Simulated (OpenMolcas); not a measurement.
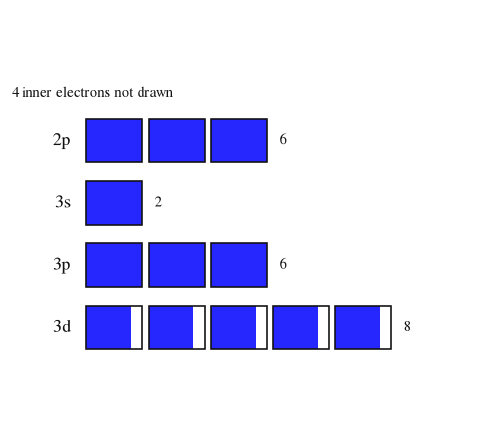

*The outer shells of the leading configuration of the lowest level: a box for each of the 2l + 1 orbitals, shaded by the share of the shell that is filled, with the electron count at the right.*

## Multiconfigurational calculation, with input and output: Cu³⁺

Cu³⁺, among 6 point charges of −2.2 e at 1.91 Å, trigonal prism (D3h), axial distortion 0.96, whose field is part of the energies. Computed at this level: state-averaged CASSCF, active space 8 electrons in the shell 3d, basis ANO-RCC-VDZP, DKH2 scalar Hamiltonian, spin-orbit coupling by RASSI with atomic mean-field integrals (OpenMolcas).

**Log (extracts)**
```
--- SEWARD ---
Basis set label: CU.ANO-RCC...5S4P2D1F.

      Electronic valence basis set:
      ------------------
      Associated Effective Charge  29.000000 au
      Associated Actual Charge     29.000000 au
      Nuclear Model: Point charge

      Shell  nPrim  nBasis  Cartesian Spherical Contaminant
         s      21       5        X
         p      15       4        X
         d      10       2                 X
         f       6       1                 X
                  Relativistic Douglas-Kroll-Hess integrals:
                    - DKH order of Hamiltonian: 2
                    - DKH order of Properties : 0
                  Atomic mean-field integrals
--- RASSCF ---
Wave function specifications:
      -----------------------------

      Number of closed shell electrons          18
      Number of electrons in active shells       8
      Max number of holes in RAS1 space          0
      Max nr of electrons in RAS3 space          0
      Number of inactive orbitals                9
      Number of active orbitals                  5
      Number of secondary orbitals              20
      Spin quantum number                      1.0
      State symmetry                             1
Orbital specifications:
      -----------------------

      Symmetry species                           1
                                                 a
      Frozen orbitals                            0
      Inactive orbitals                          9
      Active orbitals                            5
      RAS1 orbitals                              0
      RAS2 orbitals                              5
      RAS3 orbitals                              0
      Secondary orbitals                        20
      Deleted orbitals                           0
      Number of basis functions                 34
      Number of CSFs                            10
      Number of root(s) required                10
      Iter CI   SX   CI       RASSCF       Energy    max ROT     max BLB   max BLB  Level Ln srch  Step   QN
          iter iter root      energy       change     param      element    value   shift minimum  type update
 Nr of preliminary CI iterations:   1
      Total energies have been shifted. Add                -1000.00 au
        1   1    8    0  -661.44948255    0.00E+00  -1.51E-01*  13  26 1  7.75E-01*  0.00   0.00    SX    NO
        2   1    9    0  -661.75348329   -3.04E-01* -7.39E-02    8  21 1  4.85E-01*  0.38   0.00    SX    NO
        3   1    8    0  -661.82765572   -7.42E-02*  4.98E-02    9  22 1 -2.32E-01*  0.02   0.00    SX    NO
        4   1    8    0  -661.84219376   -1.45E-02* -3.79E-02    8  21 1  1.79E-01*  0.25   0.00    SX    NO
        5   1    8    0  -661.85362646   -1.14E-02* -1.44E-02    9  22 1 -1.29E-01*  0.08   0.59    LS   YES
        6   1    7    0  -661.86427995   -1.07E-02*  2.24E-03    9  22 1 -1.12E-02*  0.14   1.07    QN   YES
        7   1    7    0  -661.86435292   -7.30E-05*  1.31E-03   12  15 1  1.25E-03*  0.15   1.13    QN   YES
        8   1    6    0  -661.86435673   -3.81E-06* -5.62E-04   12  16 1 -3.42E-04*  0.15   1.28    QN   YES
        9   1    5    0  -661.86435707   -3.41E-07*  6.67E-05    8  21 1  9.06E-05   0.15   1.08    QN   YES
       10   1    5    0  -661.86435708   -6.76E-09   1.26E-05   10  18 1  1.16E-05   0.15   1.19    QN   YES
      Convergence after 10 iterations
       11   1    5    0  -661.86435708   -3.76E-10   1.26E-05    9  22 1 -2.52E-06   0.15   1.19    QN   YES
      Natural orbitals and occupation numbers for root  1
      sym 1:   1.920090   1.079910   2.000000   1.079910   1.920090
      Natural orbitals and occupation numbers for root  2
      sym 1:   1.766609   1.233391   1.233391   1.766609   2.000000
      Natural orbitals and occupation numbers for root  3
      sym 1:   1.766609   1.766609   2.000000   1.233391   1.233391
::    RASSCF root number  1 Total energy:  -1661.91429316
::    RASSCF root number  2 Total energy:  -1661.90271295
::    RASSCF root number  3 Total energy:  -1661.90271295
::    RASSCF root number  4 Total energy:  -1661.89019704
::    RASSCF root number  5 Total energy:  -1661.89019090
::    RASSCF root number  6 Total energy:  -1661.88420953
::    RASSCF root number  7 Total energy:  -1661.88420952
::    RASSCF root number  8 Total energy:  -1661.80417625
::    RASSCF root number  9 Total energy:  -1661.80417625
::    RASSCF root number 10 Total energy:  -1661.76669222
--- RASSCF ---
Wave function specifications:
      -----------------------------

      Number of closed shell electrons          18
      Number of electrons in active shells       8
      Max number of holes in RAS1 space          0
      Max nr of electrons in RAS3 space          0
      Number of inactive orbitals                9
      Number of active orbitals                  5
      Number of secondary orbitals              20
      Spin quantum number                      0.0
      State symmetry                             1
Orbital specifications:
      -----------------------

      Symmetry species                           1
                                                 a
      Frozen orbitals                            0
      Inactive orbitals                          9
      Active orbitals                            5
      RAS1 orbitals                              0
      RAS2 orbitals                              5
      RAS3 orbitals                              0
      Secondary orbitals                        20
      Deleted orbitals                           0
      Number of basis functions                 34
      Number of CSFs                            15
      Number of root(s) required                15
      Iter CI   SX   CI       RASSCF       Energy    max ROT     max BLB   max BLB  Level Ln srch  Step   QN
          iter iter root      energy       change     param      element    value   shift minimum  type update
 Nr of preliminary CI iterations:   1
      Total energies have been shifted. Add                -1000.00 au
        1   1    7    0  -661.76788278    0.00E+00   3.10E-03   13  26 1 -1.29E-02*  0.15   0.00    SX    NO
        2   1    8    0  -661.76797504   -9.23E-05* -1.66E-03    9  22 1 -1.06E-02*  0.13   0.00    SX    NO
        3   1    7    0  -661.76799743   -2.24E-05* -1.39E-03    8  20 1  6.38E-03*  0.14   0.00    SX    NO
        4   1    7    0  -661.76801001   -1.26E-05* -1.05E-03    9  22 1 -5.23E-03*  0.14   0.00    SX    NO
        5   1    7    0  -661.76801735   -7.33E-06*  4.56E-04    9  22 1  3.98E-03*  0.14   0.56    LS   YES
        6   1    5    0  -661.76802824   -1.09E-05* -1.84E-05    9  22 1 -2.78E-05   0.14   1.00    QN   YES
        7   1    4    0  -661.76802825   -2.05E-09  -1.34E-05    9  22 1 -7.94E-06   0.14   1.50    QN   YES
      Convergence after  7 iterations
        8   1    4    0  -661.76802825   -3.29E-10  -1.34E-05    8  20 1  2.03E-06   0.14   1.50    QN   YES
      Natural orbitals and occupation numbers for root  1
      sym 1:   1.752481   1.247516   2.000000   1.247516   1.752487
      Natural orbitals and occupation numbers for root  2
      sym 1:   2.000000   1.247516   1.752621   1.247516   1.752348
      Natural orbitals and occupation numbers for root  3
      sym 1:   1.690107   1.309893   1.309893   1.690107   2.000000
::    RASSCF root number  1 Total energy:  -1661.82491098
::    RASSCF root number  2 Total energy:  -1661.82491098
::    RASSCF root number  3 Total energy:  -1661.81311095
::    RASSCF root number  4 Total energy:  -1661.81311095
::    RASSCF root number  5 Total energy:  -1661.80246149
::    RASSCF root number  6 Total energy:  -1661.78489748
::    RASSCF root number  7 Total energy:  -1661.78082041
::    RASSCF root number  8 Total energy:  -1661.78082041
::    RASSCF root number  9 Total energy:  -1661.77027938
::    RASSCF root number 10 Total energy:  -1661.77027938
::    RASSCF root number 11 Total energy:  -1661.76094169
::    RASSCF root number 12 Total energy:  -1661.76090333
::    RASSCF root number 13 Total energy:  -1661.73030222
::    RASSCF root number 14 Total energy:  -1661.73030222
::    RASSCF root number 15 Total energy:  -1661.57237180
--- RASSI ---
SPIN-FREE ENERGIES:
  (Shifted by EMIN (a.u.) =      -1661.9142931600)

 SF State       Relative EMIN(au)   Rel lowest level(eV)    D:o, cm**(-1)      L_eff

     1             0.0000000000        0.0000000000              0.0000         3.0
     2             0.0115802097        0.3151135593           2541.5623         3.0
     3             0.0115802104        0.3151135767           2541.5624         3.0
     4             0.0240961168        0.6556887414           5288.4864         3.0
     5             0.0241022614        0.6558559444           5289.8349         3.0
     6             0.0300836350        0.8186174103           6602.5947         3.0
     7             0.0300836350        0.8186174103           6602.5947         3.0
    11             0.0893821783        2.4322129762          19617.1206         2.3
    12             0.0893821783        2.4322129762          19617.1206         2.3
    13             0.1011822082        2.7533081493          22206.9279         2.2
    14             0.1011822089        2.7533081686          22206.9280         2.2
     8             0.1101169090        2.9964337423          24167.8680         1.1
     9             0.1101169104        2.9964337807          24167.8683         1.1
    15             0.1118316705        3.0430947797          24544.2147         2.1
    16             0.1293956780        3.5210357737          28399.0687         3.9
    17             0.1334727470        3.6319784724          29293.8819         3.9
    18             0.1334727485        3.6319785122          29293.8823         3.9
    19             0.1440137814        3.9188146299          31607.3716         3.8
    20             0.1440137814        3.9188146299          31607.3716         3.8
    10             0.1476009441        4.0164262994          32394.6628         1.1
    21             0.1533514682        4.1729060314          33656.7569         4.0
    22             0.1533898258        4.1739497961          33665.1755         4.0
    23             0.1839909431        5.0066486189          40381.3444         4.0
    24             0.1839909431        5.0066486189          40381.3444         4.0
    25             0.3419213592        9.3041541719          75043.0643         0.1
     Dipole printing threshold changed to   1.00000000E+00

++ Dipole transition strengths (spin-free states):
   -----------------------------------------------
     for osc. strength at least  1.00000000E+00

  ( Max oscillator strength is only    2.9425123464256805E-006 )
--
Eigenvalues of complex Hamiltonian:
   -----------------------------------
  (Shifted by EMIN (a.u.) =      -1661.9142931600)

 SO State       Relative EMIN(au)   Rel lowest level(eV)    D:o, cm**(-1)     J-value

     1            -0.0033645002        0.0000000000              0.0000         3.8
     2            -0.0022379262        0.0306556393            247.2544         3.6
     3            -0.0022379261        0.0306556427            247.2544         3.6
     4             0.0082074019        0.3148874963           2539.7389         3.2
     5             0.0082074019        0.3148874962           2539.7389         3.2
     6             0.0125070484        0.4318868380           3483.4023         2.8
     7             0.0125070489        0.4318868510           3483.4024         2.8
     8             0.0136943450        0.4641948244           3743.9838         3.0
     9             0.0164501329        0.5391836340           4348.8093         2.2
    10             0.0175680187        0.5696028557           4594.1569         1.6
    11             0.0175680187        0.5696028557           4594.1569         1.6
    12             0.0209989052        0.6629620331           5347.1494         2.7
    13             0.0210026049        0.6630627078           5347.9614         2.7
    14             0.0270704992        0.8281785221           6679.7103         2.5
    15             0.0270704992        0.8281785224           6679.7103         2.5
    16             0.0288268187        0.8759704124           7065.1778         1.6
    17             0.0288292218        0.8760358035           7065.7053         1.6
    18             0.0338409587        1.0124121124           8165.6544         1.3
    19             0.0338409587        1.0124121122           8165.6544         1.3
    20             0.0348677430        1.0403523368           8391.0075         2.3
    21             0.0348677430        1.0403523361           8391.0075         2.3
    22             0.0886030901        2.5025656219          20184.5530         1.4
    23             0.0886030901        2.5025656219          20184.5530         1.4
    24             0.0993157297        2.7940713953          22535.7056         1.9
    25             0.0993157305        2.7940714178          22535.7058         1.9
    26             0.1076008313        3.0195204949          24354.0752         1.7
    27             0.1094256626        3.0691766831          24754.5794         1.1
    28             0.1094256626        3.0691766831          24754.5794         1.1
    29             0.1120687577        3.1410989661          25334.6717         1.6
    30             0.1120687590        3.1410990001          25334.6720         1.6
    31             0.1122184239        3.1451715898          25367.5196         1.1
    32             0.1156990873        3.2398852677          26131.4370         1.6
    33             0.1295887845        3.6178431816          29179.8731         3.9
    34             0.1336179836        3.7274832750          30064.1801         3.7
    35             0.1336179850        3.7274833140          30064.1804         3.7
    36             0.1443325110        4.0190404188          32415.7471         3.3
    37             0.1443325110        4.0190404188          32415.7471         3.3
    38             0.1481129659        4.1219118368          33245.4610         1.4
    39             0.1481129659        4.1219118368          33245.4610         1.4
    40             0.1482501740        4.1256454594          33275.5747         1.6
    41             0.1534898886        4.2682253580          34425.5592         2.9
Weights of the five most important spin-orbit-free states for each spin-orbit state.

 SO State  Total energy (au)           Spin-free states, spin, and weights
 -------------------------------------------------------------------------------------------------------
    1        -0.003365       1 1.0  0.8394    2 1.0  0.0798    3 1.0  0.0798   16 0.0  0.0010    8 1.0  0.0000
    2        -0.002238       1 1.0  0.8592    2 1.0  0.1368    6 1.0  0.0014    7 1.0  0.0014   14 0.0  0.0008
    3        -0.002238       1 1.0  0.8592    3 1.0  0.1368    7 1.0  0.0014    6 1.0  0.0014   13 0.0  0.0008
    4         0.008207       2 1.0  0.4736    3 1.0  0.4736    7 1.0  0.0490   11 0.0  0.0013    4 1.0  0.0010
    5         0.008207       2 1.0  0.4736    3 1.0  0.4736    6 1.0  0.0490   12 0.0  0.0013    4 1.0  0.0010
    6         0.012507       2 1.0  0.8224    1 1.0  0.1387    7 1.0  0.0186    6 1.0  0.0186   14 0.0  0.0010
    7         0.012507       3 1.0  0.8224    1 1.0  0.1387    6 1.0  0.0186    7 1.0  0.0186   13 0.0  0.0010
    8         0.013694       3 1.0  0.5000    2 1.0  0.5000    9 1.0  0.0000    8 1.0  0.0000    7 1.0  0.0000
    9         0.016450       3 1.0  0.4182    2 1.0  0.4182    1 1.0  0.1588   15 0.0  0.0048   10 1.0  0.0000
   10         0.017568       4 1.0  0.4999    5 1.0  0.4994   24 0.0  0.0003   23 0.0  0.0003    6 1.0  0.0000
   11         0.017568       4 1.0  0.4999    5 1.0  0.4994   23 0.0  0.0003   24 0.0  0.0003    6 1.0  0.0000
   12         0.020999       4 1.0  0.6078    6 1.0  0.1957    7 1.0  0.1957   22 0.0  0.0009    5 1.0  0.0000
```

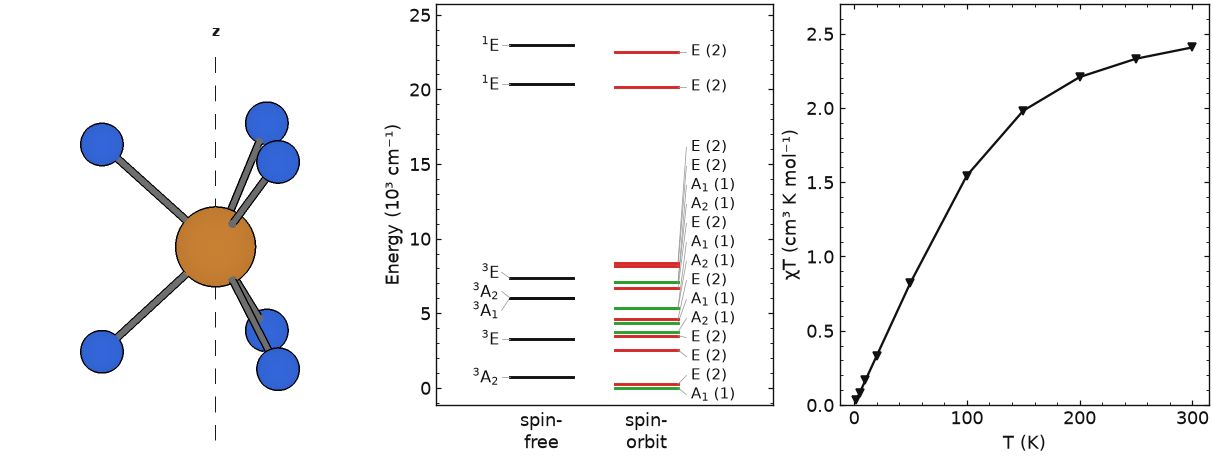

*Cu³⁺ (3d⁸) among 6 point charges of −2.2 e at 1.91 Å, arranged as: trigonal prism (D3h), axial distortion 0.96, with its levels and susceptibility. Labels give the representation in O, Td, D4 or D3 as the site allows (double group for half-integer spin) where it could be assigned and, in brackets, the degeneracy; spin-free states, where drawn, share the zero of the spin-orbit levels. Powder susceptibility by Van Vleck's formula.*

The ground level is A₁, non-degenerate, 100 % from states of spin multiplicity 3. The next level lies at 247 cm⁻¹ (E). The lowest spin-free state is ³A₂, from the free-ion F term; of the same spin there follow at 2,540 cm⁻¹ (³E), 5,290 cm⁻¹ (³A₁) and 5,290 cm⁻¹ (³A₂) above it. χT is 0.0330 cm³ K mol⁻¹ at 2 K and 2.41 at 300 K, an effective moment of 4.39 μB.

**Input file**
```
&GATEWAY
Coord
1

Cu 0.0 0.0 0.0
Basis=ANO-RCC-VDZP
Group=NoSym
NoMove
AngMom=0.0 0.0 0.0
AMFI
XField
6 Angstrom 0
1.399974 0.000000 1.299297 -2.200000
-0.699987 1.212413 1.299297 -2.200000
-0.699987 -1.212413 1.299297 -2.200000
1.399974 0.000000 -1.299297 -2.200000
-0.699987 1.212413 -1.299297 -2.200000
-0.699987 -1.212413 -1.299297 -2.200000
&SEWARD
&RASSCF
FileOrb=start.orb
Symmetry=1
Spin=3
nActEl=8 0 0
Inactive=9
Ras2=5
CIRoot=10 10 1
SDav=10
CIMx=300
Iter=120 100
PrWF=0.3
OrbListing=Nothing
MaxOrb=0
>>> COPY $Project.JobIph JOB001
&RASSCF
FileOrb=start.orb
Symmetry=1
Spin=1
nActEl=8 0 0
Inactive=9
Ras2=5
CIRoot=15 15 1
SDav=15
CIMx=300
Iter=120 100
PrWF=0.3
OrbListing=Nothing
MaxOrb=0
>>> COPY $Project.JobIph JOB002
&RASSI
NrOfJobIphs=2 10 15
1 2 3 4 5 6 7 8 9 10
1 2 3 4 5 6 7 8 9 10 11 12 13 14 15
IphNames
JOB001
JOB002
EJob
SpinOrbit
DIPRint=1.0
SOCoupling=1000.0
Subsets=2
Property=9
'ANGMOM' 1 'ANGMOM' 2 'ANGMOM' 3 'MLTPL  1' 1 'MLTPL  1' 2 'MLTPL  1' 3
'AMFI' 1 'AMFI' 2 'AMFI' 3
SOProperty=3
'ANGMOM' 1 'ANGMOM' 2 'ANGMOM' 3
```

The file start.orb holds starting orbitals from an earlier step. A driver script formed the levels outside the program, from RASSI's spin-orbit matrix and the active-space energies, averaged over the components of each term or state.

Launched with:
```bash
OMP_NUM_THREADS=1 MOLCAS_MEM=1689 MOLCAS_PROJECT=a pymolcas a.inp > a.log  # once for each step of the input, in one work folder
```

**Key numbers**

```tsv
quantity	value
outcome	converged
energy of the lowest spin-free term	−1661.91429 hartree
energy of the lowest spin-orbit level	−1661.91766 hartree
largest spread among components of a term	0.0 cm⁻¹
hardware	1 thread of Arm Neoverse V1, 24 GiB of memory available, shared host
wall time	5.3 s
```

**Notes**

Without dynamic correlation the splittings between terms come out too large, often by 20 to 50 %. Limits: point charges lack covalency, field too small at true ligand charges.
